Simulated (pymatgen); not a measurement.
# X-ray and neutron powder patterns of Rb₃P₆N₁₁

Rb₃P₆N₁₁ in the cubic space group P4₁32; a = 10.506 Å (computed by DFT). Both patterns were computed from this one structure by kinematic theory, for Cu Kα₁ radiation (1.5406 Å) and neutrons of 1.1545 Å (nuclear scattering alone). The axis d doesn’t depend on the wavelength, so lines of the same planes stand at the same place.

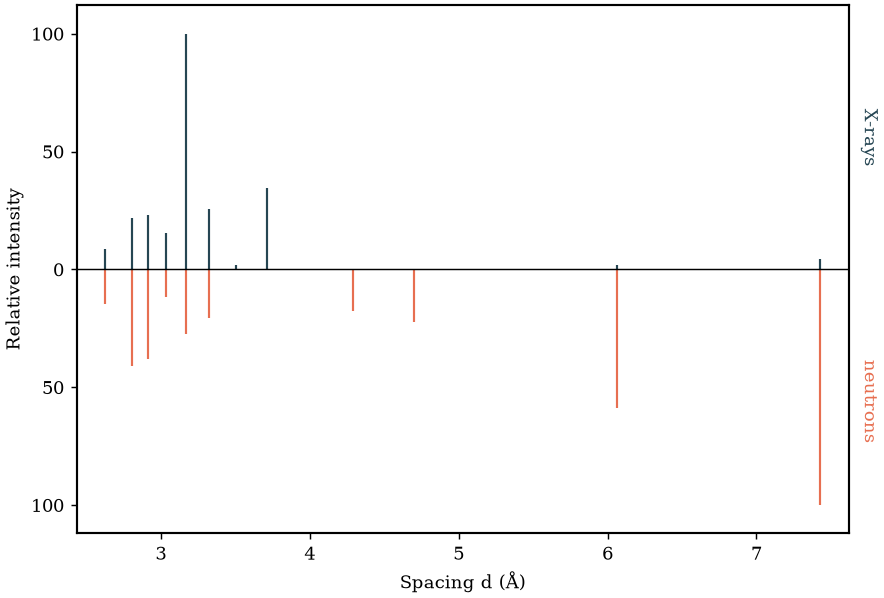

In the range that both cover, (311) (d = 3.168 Å) is the strongest line with X-rays and (110) (d = 7.429 Å) with neutrons. (110) goes from 4 % with X-rays to 100 % with neutrons. (311) goes from 100 % with X-rays to 27 % with neutrons. X-rays scatter from electrons, so Rb with 37 of them outweighs N with 7, and the atoms' scattering falls off towards small d. Neutrons scatter from nuclei, without such a fall-off, and with scattering lengths that have nothing to do with the number of electrons: 7.1 fm for Rb, 5.1 fm for P and 9.4 fm for N. Both patterns are scaled to their strongest line in the range shown; lines under about 2 % are missing. The structure is taken as given: this run doesn't tell whether it is the form that the compound takes at room conditions.

Wall times of the underlying runs (pymatgen, Rb3P6N11), all on 1 thread of Arm Neoverse N1, shared host:

| run | wall time |
| --- | --- |
| X-ray powder pattern | 2.8 s |
| neutron powder pattern | 3 s |
